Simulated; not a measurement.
# Formation energy and levels of the substitutional impurity W_Si in SiC (P6_3mc)

Charge states of W_Si in SiC (P6_3mc), set against the band edges. Model: a cell of 108 host atoms with 1 Si taken out and 1 W put in.

Calculated with an electronic-structure code; place-levels on r2SCAN runs: charge-transition levels and formation energies with image-charge correction and potential alignment at the atomic sites; PAW set soft_1.

Experimental background.

“Charge spill-out and work function of few-layer graphene on SiC(0001)” (2018, arxiv:1806.04908) quotes from earlier work for SiC, 6H (bulk crystal, literature): band gap (indirect gap, experimental literature value) 3.03 eV [Literature value cited in passing in the theory part; temperature and measurement method …].

**1. Starting point**

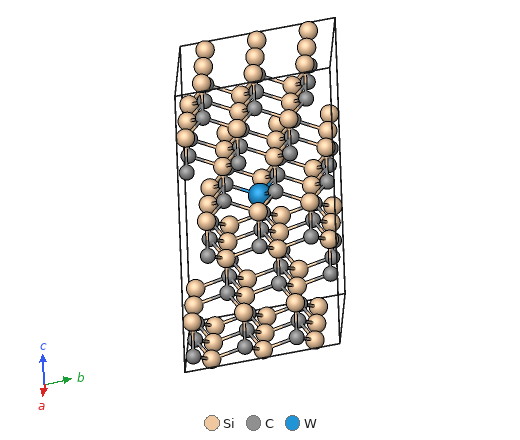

The cell as given, slightly off an axis (silicon light orange, carbon grey, tungsten blue). Some periodic images of atoms are drawn too.

The cell holds 108 atoms: 53 Si, 54 C and 1 W. Its edges and angles: a = 9.236 Å, b = 9.236 Å, c = 15.108 Å, α = 90.0°, β = 90.0°, γ = 120.0°. It derives from SiC (space group P6_3mc). Nearest the centre at fractional (0.667, 0.667, 0.500): W101 at 0.00 Å, C71 at 1.89 Å, C107 at 1.89 Å, C59 at 1.89 Å, C104 at 1.89 Å, Si77 at 3.08 Å, Si53 at 3.08 Å, Si5 at 3.08 Å.

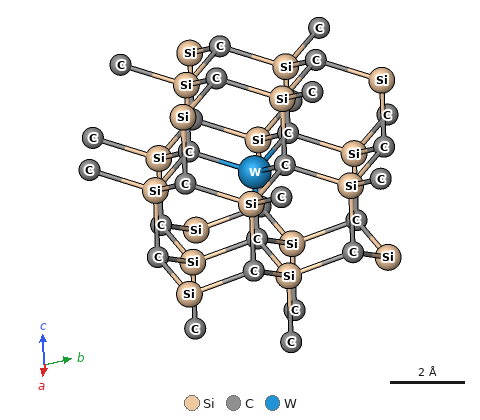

The atoms within 5 Å of the centre.

The host's dielectric constants go in as inputs: (7.09, 7.09, 7.35) for the electrons alone, (10.43, 10.43, 10.95) with the ions, computed on the host (DFPT, PBEsol, on the r2SCAN cell), and a cell off the functional's own equilibrium shifts the ionic part.

The cell's shortest repeat is 9.2 Å.

**2. What was run first**

Levels follow from differences of total energies between charge states, each relaxed by itself.

Random displacements of about 0.05 Å break the site symmetry at the start, so that the relaxation can reach a distorted minimum if there is one. Forces are taken at one point at (¼, ¼, ¼). The cell holds 1 electron more than the neutral one, with a uniform background that keeps it neutral on the whole. The electron count is odd, so at least one spin is unpaired; this run locks the moment at 1 μB.

The sampling was tested on the host first: at the k-points planned (1x1x1 shifted 0.25 0.25 0.25) its energy lies -0.041 eV an atom from the dense-mesh value, a large miss, so this sampling is coarse for the host.

One of the inputs; charge, spin and start change from state to state.

qm1_M1.relax/input.yaml reads:

```yaml
crystal:
  lattice:
    - [3.07866498, 0.0, 0.0]
    - [-1.53933249, 2.66620208, 0.0]
    - [0.0, 0.0, 15.1078644]
  atoms:
    - { symbol: Si, position: [0.33333333, 0.66666667, 0.8329854] }
    - { symbol: Si, position: [0.66666667, 0.33333333, 0.3329854] }
    - { symbol: Si, position: [0.66666667, 0.33333333, 0.66650102] }
    - { symbol: Si, position: [0.33333333, 0.66666667, 0.16650102] }
    - { symbol: Si, position: [0.0, 0.0, 0.49972248] }
    - { symbol: Si, position: [0.0, 0.0, 0.99972248] }
    - { symbol: C, position: [0.0, 0.0, 0.87436694] }
    - { symbol: C, position: [0.0, 0.0, 0.37436694] }
    - { symbol: C, position: [0.33333333, 0.66666667, 0.70799668] }
    - { symbol: C, position: [0.66666667, 0.33333333, 0.20799668] }
    - { symbol: C, position: [0.66666667, 0.33333333, 0.54152848] }
    - { symbol: C, position: [0.33333333, 0.66666667, 0.04152848] }
  supercell: [3, 3, 1]
  defects: [{ substitution: { at: 100, symbol: W } }]
total_charge: -1
basis:
  ecutwfc: 500
  xc_grid: 2
hamiltonian:
  xc: r2scan
  pseudopotentials: { kind: paw, paw: { folder: soft_1 } }
kpoints:
  mp_grid: { grid: [1, 1, 1], shift: [0.25, 0.25, 0.25] }
magnetization:
  spin_polarized: true
  initial_magnetization: 1
  spin_locking: { lock_magnetization: hard }
scf:
  occupations: { method: fixed }
  max_iter: 60
output:
  forces: true
  charged_corrections:
    epsilon: [7.09, 7.09, 7.35]
    static_epsilon: [10.43, 10.43, 10.95]
relax:
  f_tol: 0.02
  max_steps: 80
  random_displacement: { amplitude: 0.05, seed: 4449 }
checkpoint:
  write: "../qm1_M1.relax.run"
  compress: false
  write_wavefunctions: true
  write_every: 100000
```

The run is started by

```console
$ dft run input.yaml --threads 4 --pin off --max-ram 15073MiB --backend cpu --events-out ev --progress --plain --runs-dir out
```

The relaxed structure is kept and the sampling changed to a 2×2×2 shifted mesh.

The run of this state that the levels use, under r2SCAN:

qm1_M1.point/input.yaml reads:

```yaml
crystal:
  checkpoint: "../qm1_M1.relax.run"
  host: checkpoint
total_charge: -1
basis:
  ecutwfc: 500
  xc_grid: 2
hamiltonian:
  xc: r2scan
  pseudopotentials: { kind: paw, paw: { folder: soft_1 } }
kpoints:
  mp_grid: { grid: [2, 2, 2], shift: [0.5, 0.5, 0.5] }
magnetization:
  spin_polarized: true
  initial_magnetization: 1
  spin_locking: { lock_magnetization: hard }
scf:
  occupations: { method: fermi_dirac, width: 0.01 }
  max_iter: 60
output:
  forces: true
  eigenvalues: true
  charged_corrections:
    epsilon: [7.09, 7.09, 7.35]
    static_epsilon: [10.43, 10.43, 10.95]
    defect_position: [0.666667, 0.666667, 0.499722]
  eigenstates: { localisation: true }
  populations: true
  efg: {}
checkpoint:
  read: "../qm1_M1.relax.run"
  write: "../qm1_M1.point.run"
  compress: false
  write_wavefunctions: false
  write_every: 100000
```

Relaxations under r2SCAN at one point at (¼, ¼, ¼); times on 4 threads of Arm Neoverse V1, shared host:

```
charge  moment (μB)  occupations    outcome  steps  largest displacement against the far atoms (Å)     time
    −1            1        fixed  converged      7                                            0.16  8.7 min
     0            0        fixed  converged     13                                            0.20  7.5 min
     0            2        fixed  converged      5                                            0.17    7 min
    +1            1        fixed  converged      6                                            0.12  9.6 min
```

Single points under r2SCAN at a 2×2×2 shifted mesh; times on 4 threads of Arm Neoverse V1, shared host:

| charge | moment (μB) | occupations | outcome | time |
| --- | --- | --- | --- | --- |
| −1 | 1 | fermi-dirac | converged | 8.6 min |
| 0 | 0 | fermi-dirac | converged | 4.2 min |
| 0 | 2 | fermi-dirac | converged | 8.5 min |
| +1 | 1 | fermi-dirac | converged | 12 min |

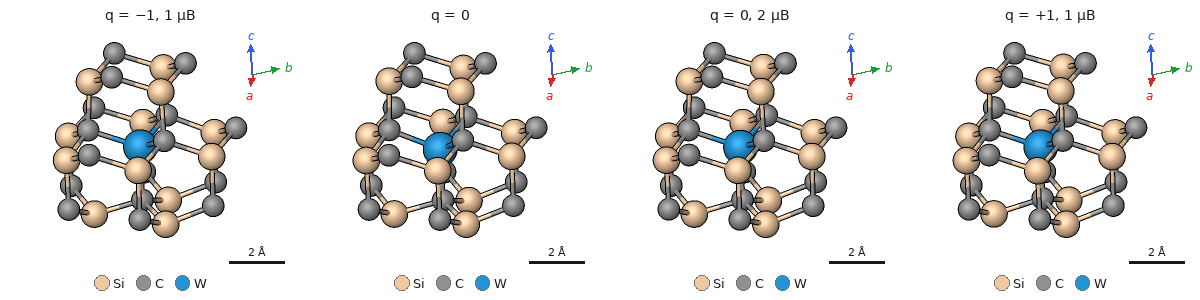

The structures near the centre after relaxation with r2SCAN, by charge.

Distances (Å) from W101 to the nearest atoms after relaxation with r2SCAN:

| charge | moment (μB) | 1. | 2. | 3. | 4. | 5. | 6. |
| --- | --- | --- | --- | --- | --- | --- | --- |
| −1 | 1 | C 2.02 | C 2.03 | C 2.03 | C 2.05 | Si 3.09 | Si 3.09 |
| 0 | 0 | C 1.99 | C 2.01 | C 2.01 | C 2.02 | Si 3.03 | Si 3.03 |
| 0 | 2 | C 2.02 | C 2.02 | C 2.02 | C 2.03 | Si 3.10 | Si 3.10 |
| +1 | 1 | C 1.98 | C 1.99 | C 1.99 | C 1.99 | Si 3.10 | Si 3.10 |

**3. Placing the levels, r2SCAN**

A charged cell interacts with its images and the background, and its potential has another zero than the host's. place-levels removes the first by a point-charge model, screened by the static dielectric constant since the ions have relaxed around the charge, and the second by comparing potentials at atoms far from the defect.

The host is a run of the defect-free crystal in the same cutoffs, grids and k-points, so that basis and sampling errors cancel in part in the differences. The host is run in a cell of 12 atoms on a matching mesh. Its band edges are searched through the zone by a band path, so the gap is smaller than, or equal to, that on the mesh. Chemical potentials are energies per atom of Si (diamond) and W (bcc), run with the same functional and cutoff.

levels.point.yaml reads:

```yaml
host:
  run: host.point.run
states: [qm1_M1.point.run, q0.point.run, q0_M2.point.run, qp1_M1.point.run]
geometry_from:
  qm1_M1.point.run: qm1_M1.relax.run
  q0.point.run: q0.relax.run
  q0_M2.point.run: q0_M2.relax.run
  qp1_M1.point.run: qp1_M1.relax.run
  host.point.run: host.relax.run
chemical_potentials:
  Si:
    energy: -639.06578
    dataset: <sha256 of the dataset>
  W:
    energy: -10398.256653
    dataset: <sha256 of the dataset>
epsilon: [7.09, 7.09, 7.35]
static_epsilon: [10.43, 10.43, 10.95]
vertical:
  - { from: qm1_M1.point.run, to: qm1_M1.point_neutral.run }
  - { from: qp1_M1.point.run, to: qp1_M1.point_neutral.run }
```

The run is started by

```console
$ dft place-levels levels.point.yaml -- --threads 4 --pin off --max-ram 15073MiB
```

Numbers of over 12 decimals in the logs are rounded to 6 here.

Output:

```text
[... repeated set-up lines and file paths are left out, and long positions are rounded to six places ...]
(+1/0) 1.318 eV above the valence edge, 1.051 eV under the conduction edge
(0/-1) 2.423 eV above the valence edge (+2.612 eV without the band-filling correction), in the conduction band
formation energy of charge +1: +3.299 eV with the Fermi level at the valence edge
formation energy of charge 0: +4.617 eV with the Fermi level at the valence edge
formation energy of charge -1: +7.040 eV with the Fermi level at the valence edge
vertical -1 to 0: no energy, since no alignment is typed
  the change from vertical[0].from (qm1_M1.point.run) to vertical[0].to (qm1_M1.point_neutral.run): by its potential at epsilon [7.09, 7.09, 7.35] it stands at 0.624 0.708 0.570, with an rms radius of about 3.8 Å (1.9 1.9 2.6 Å across the planes of the cell's [...]
vertical +1 to 0: no energy, since no alignment is typed
  the change from vertical[1].from (qp1_M1.point.run) to vertical[1].to (qp1_M1.point_neutral.run): by its spins about the atoms it stands at 0.660 0.674 0.497, with an rms radius of about 2.1 Å (1.2 1.2 1.4 Å across the planes of the cell's vectors); [...]
  edges by r2scan, gap 2.368 eV; the host is sampled to repeats of 18.47 Å
  the defect's cells are sampled to repeats of 18.47 Å, like sampling
  charge +1: -57897.2585 eV with its correction of +0.348 eV, at epsilon [10.43, 10.43, 10.95], aligned at sites: +0.1817 eV, mean over 73 atomic sites at or beyond 4.62 Å from the host's site at [0.6663, 0.6671, 0.4997] by the defect at [0.6667, 0.6667, [...]
  charge 0: +0.000 eV for its dipole among its images, +0.000 omitted
  charge -1: -57874.4600 eV with its correction of -0.073 eV, at epsilon [10.43, 10.43, 10.95], aligned at sites: +0.2392 eV, mean over 73 atomic sites at or beyond 4.62 Å from the host's site at [0.6663, 0.6671, 0.4997] by the defect at [0.6667, 0.6667, [...]
  states[0] (qm1_M1.point.run): levels filled in part (TS 0.001 eV): its energy is of no whole electron's
  charge 0: states[1] (q0.point.run) stands 0.661 eV higher, with a moment of 0.00 μB against 2.00
  states[1] (q0.point.run): levels filled in part (TS 0.008 eV): its energy is of no whole electron's
  of states[3] (qp1_M1.point.run): stability_check_not_made
  of states[2] (q0_M2.point.run): stability_check_not_made
  of states[0] (qm1_M1.point.run): it parts from the run at its places by a charge that spreads by about 1.9 Å along one vector (1.4 Å or more is wide), by its potential at epsilon [7.09, 7.09, 7.35], taken for that of held ions (one typed too small widens [...]
  of states[1] (q0.point.run): its sublattices stand up to 0.0150 Å off the host's, which by the two runs' forces adds about +0.01 eV to its energy against the host's, and moves the band edges: relax the crystal first, and build the cells on it
  vertical[0].from (qm1_M1.point.run): levels filled in part (TS 0.001 eV): its energy is of no whole electron's
  of vertical[0].from (qm1_M1.point.run): its moments are held at its close (magnetization.spin_locking), by a field of 0.025 eV a Bohr magneton, and its energy and levels are of the state that this holds: a run that lets them go can end lower; [...]
  vertical[0].to (qm1_M1.point_neutral.run): levels filled in part (TS 0.012 eV): its energy is of no whole electron's
  of vertical[1].from (qp1_M1.point.run): stability_check_not_made
  vertical[1].to (qp1_M1.point_neutral.run): levels filled in part (TS 0.009 eV): its energy is of no whole electron's
```

Run time: 0.59 s. Hardware: 4 threads of Arm Neoverse V1, shared host.

Levels between the charges placed, in eV above the valence top:

```
        gap (eV)  (+1/0)  (0/−1)
r2SCAN      2.37    1.32    2.42
```

Corrections by state:

```csv
charge,moment (μB),image terms and alignment (eV),band filling (eV),ε used,"over the lowest of its charge, as the program ranks them, band filling apart (eV)"
+1,1.0,0.348,-,"principal values (10.43, 10.43, 10.95)",0.000
0,2.0,0.000,-,-,0.000
−1,1.0,-0.073,-0.189,"principal values (10.43, 10.43, 10.95)",0.000
0,0.0,0.000,-,-,0.661
```

The charged structures listed were also run neutral, and place-levels reads from each pair, by the potential or the spins, how wide the charge is by which they differ; that can be the carrier of either run.

```csv
charge,rms radius (Å),spread where it is widest against the cell (Å),wide from (Å),reading
+1,2.1,1.16,1.39,narrow
−1,3.8,1.93,1.39,wide
```

The neutral runs of these pairs need not share the spin of the lowest neutral state, and very wide values only mean spread over the cell.

From the program's caveats on the states, each cut to its opening words:

- charge +1 (1 μB), 0 (2 μB), −1 (1 μB): flagged: stability check not made
- charge −1 (1 μB): it parts from the run at its places by a charge that spreads by about 1.9 Å along one vector (1.4 Å or more is wide), by its potential at epsilon [7.09, 7.09, [...]
- charge −1 (1 μB): a band-filling correction moves a carrier to the host's band edge, which changes its energy by -0.189 eV
- charge −1 (1 μB): the host's ions (past the first shell or, of a walk that freed a part, those that it held) aren't shown at rest: they stand up to 0.033 Å off their sites, 1.09 [...]
- charge −1 (1 μB): its moments are held at its close (magnetization.spin_locking), by a field of 0.025 eV a Bohr magneton, and its energy and levels are of the state that this [...]
- charge 0: its sublattices stand up to 0.0150 Å off the host's, which by the two runs' forces adds about +0.01 eV to its energy against the host's, and moves the band [...]

The host's formation energy from the elements is -0.356 eV per atom; it sets how far the chemical potentials can move.

Limit set by the element alone; other compounds of these elements are not counted. Chemical potentials from the elements' reference states: C 0.00 eV, Si -0.71 eV, W 0.00 eV. Formation energy by charge state (C-rich; gap 2.37 eV):

```
charge  at valence top (eV)  at conduction bottom (eV)  correction included (eV)
    +1                 2.59                       4.95                      0.35
     0                 3.90                       3.90                      0.00
    −1                 6.33                       3.96                     -0.26
```

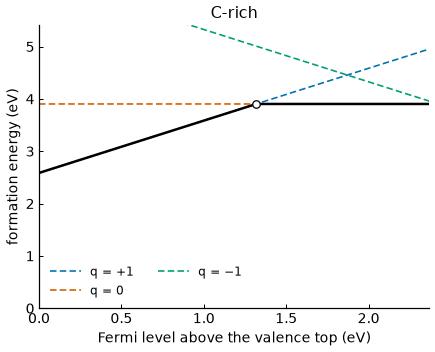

Formation energy against Fermi level; the thick line follows the lowest charge state and circles mark the transition levels.

Limit set by the element alone; other compounds of these elements are not counted. Chemical potentials from the elements' reference states: Si 0.00 eV, C -0.71 eV, W 0.00 eV. Formation energies (Si-rich), with the Fermi level at the valence top and at the conduction bottom (gap 2.37 eV):

```csv
charge,at valence top (eV),at conduction bottom (eV),correction included (eV)
+1,3.30,5.67,0.35
0,4.62,4.62,0.00
−1,7.04,4.67,-0.26
```

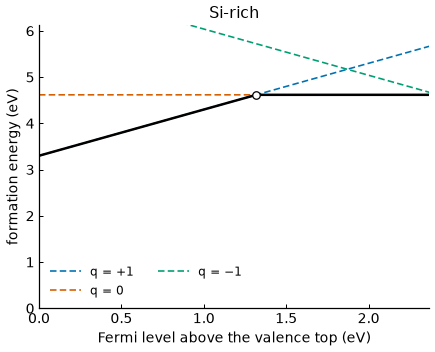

Formation energy against Fermi level; the thick line follows the lowest charge state and circles mark the transition levels.

**4. The same at the relaxations' own k-points**

The relaxations' own energies give the levels at their sampling, for comparison.

levels.relax_mesh.yaml reads:

```yaml
host:
  run: host.relax.run
states: [qm1_M1.relax.run, q0.relax.run, q0_M2.relax.run, qp1_M1.relax.run]
chemical_potentials:
  Si:
    energy: -639.06578
    dataset: <sha256 of the dataset>
  W:
    energy: -10398.256653
    dataset: <sha256 of the dataset>
```

The run is started by

```console
$ dft place-levels levels.relax_mesh.yaml -- --threads 4 --pin off --max-ram 15073MiB
```

Output:

```text
(+1/0) 1.476 eV above the valence edge, 0.902 eV under the conduction edge
[...]
formation energy of charge +1: +3.570 eV with the Fermi level at the valence edge
formation energy of charge 0: +5.046 eV with the Fermi level at the valence edge
formation energy of charge -1: +7.478 eV with the Fermi level at the valence edge
  edges by r2scan, gap 2.378 eV; the host is sampled to repeats of 16.00 Å
[... the lines on each state left out ...]
```

Elapsed: 0.2 s, on 4 threads.

Levels between neighbouring charges, in eV above the valence top:

```csv
,gap (eV),(+1/0),(0/−1)
"one point at (¼, ¼, ¼)",2.38,1.48,2.43
a 2×2×2 shifted mesh,2.37,1.32,2.42
```

Going from one point at (¼, ¼, ¼) to a 2×2×2 shifted mesh moves the levels that carry no band-filling term by up to 0.16 eV and formation energies against the elements by up to 0.44 eV; band-filling terms, which differ between samplings, are in these energies.

**5. Results**

```json
{
  "gap of the host": "2.37 eV (r2SCAN)",
  "level (plus 1/0)": "1.32 eV above the valence top",
  "level (0/minus 1)": "2.42 eV above the valence top, past the conduction bottom (2.61 eV above the valence top without the band-filling term)",
  "lowest of the charges placed, just above the valence top (0.02 eV)": "+1",
  "lowest of the charges placed, just below the conduction bottom (0.02 eV)": "0",
  "lowest formation energy at mid-gap of the charges run, C-rich": "3.77 eV",
  "lowest formation energy at mid-gap of the charges run, Si-rich": "4.48 eV"
}
```

Of the charges placed (−1, 0 and +1), the lowest changes at 1.32 eV (+1/0) above the valence top, in a gap of 2.37 eV. Charges above +1 were not placed, so these runs say nothing of levels that involve them. States placed: +1 at 1 μB; 0 at 2 μB and 0 μB; −1 at 1 μB. Other spin states or structures, where not listed, weren't placed. The program finds carriers beyond a band edge of the host and adds a band-filling term at charge −1 (-0.19 eV); steps to such a charge show no bound level, and a defect level inside a band would be read the same way. W is taken at its element; compounds, which aren't counted here, bound the chemical potentials and would shift these formation energies. Going from one point at (¼, ¼, ¼) to a 2×2×2 shifted mesh moves the levels that carry no band-filling term by up to 0.16 eV and formation energies against the elements by up to 0.44 eV; band-filling terms, which differ between samplings, are in these energies. Keep in mind: r2SCAN makes the gap too small and tends to spread out bound carriers; spin–orbit coupling, which can matter with heavy atoms, is left out; force components of up to 0.73 eV/Å remain in a run at the final settings.

Calculation against experiment:

| quantity | measured | r2SCAN |
| --- | --- | --- |
| band gap (least gap of the host) (eV) | 3.03 | 2.37 (-0.66 eV) |

Measured values from arxiv:1806.04908 (2018).

**Verdict.** The band gap is off by -0.66 eV: a clear miss. Local and semilocal functionals usually give gaps below the measured ones. Zero-point and thermal motion shift the measured gap.

[Logs are printed without paths, hosts, clocks, repeated set-up lines and the standing remarks that a program may print on its own settings, such as how far it seeks lower states.]

[Hosts, paths, dates, database ids (printed as entryN), source tags and the programs' standing remarks are cut or masked in the printed files.]

[Where a table of states has a column of steps, it counts the stored structures, which are thinned; the runs took as many ionic steps or more.]

[A defect's name tells the site on which it was built; relaxed atoms can leave that site.]

[For some hosts the program warned that the k-mesh of the response run may be too coarse for force constants and the static dielectric constant; such warnings are not shown here.]
